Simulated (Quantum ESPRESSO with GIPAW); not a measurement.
# SnO₂: ¹¹⁹Sn shift tensor and powder pattern

SnO₂, trigonal, space group R3̄m (No. 166). Shieldings were computed by the GIPAW method with PBEsol in Quantum ESPRESSO, after the atoms had been relaxed in the given cell. The plot shows what the Sn site would give in a powder that doesn't spin, from the shielding tensor alone; couplings to other nuclei are left out, and 1.0 ppm of broadening is added. No reference line is used, so all values count from the isotropic shift.

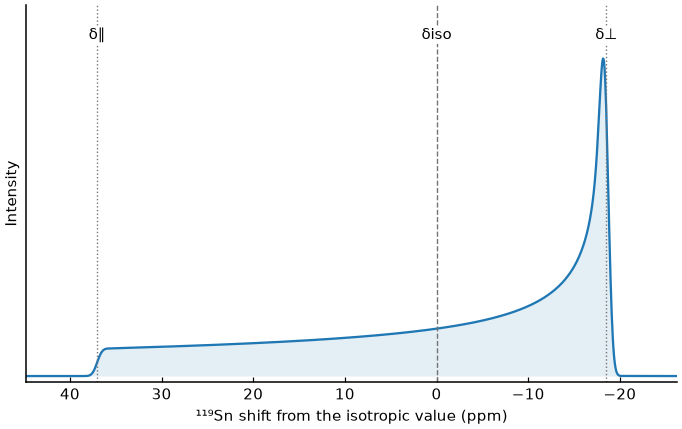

Each Sn atom has six O at 2.11 Å. Two of the three principal shifts coincide, so the pattern has one high edge at δ⊥ = −18.5 ppm, where the field lies across the unique axis, and runs out at δ∥ = 37.0 ppm, where it lies along it. Far more crystallites have the axis across the field than along it, which is why the edge at δ⊥ is the high one. The span is 55.5 ppm. Fast spinning at the magic angle would gather all this into one line at zero, the mean of the three. No spin–orbit coupling is included, which matters for Sn and for light atoms bound to it. This is not the usual form of SnO₂, which has the space group P4₂/mnm.

Measured cost of this study's runs, whether or not they are used above (PBEsol, SnO2, 3 atoms, k-mesh 13×13×13, cutoff 55 Ry), all on 4 MPI ranks of Arm Neoverse V1, shared host:

| program | run | wall time |
| --- | --- | --- |
| Quantum ESPRESSO's pw.x | SCF | 3.3 min |
| Quantum ESPRESSO's gipaw.x | NMR shieldings | 30 min |

Each time is that of one step. Some steps read the files of earlier runs, which need not all be listed here.

[This study's Quantum ESPRESSO runs used a patched development version (8.0dev).]
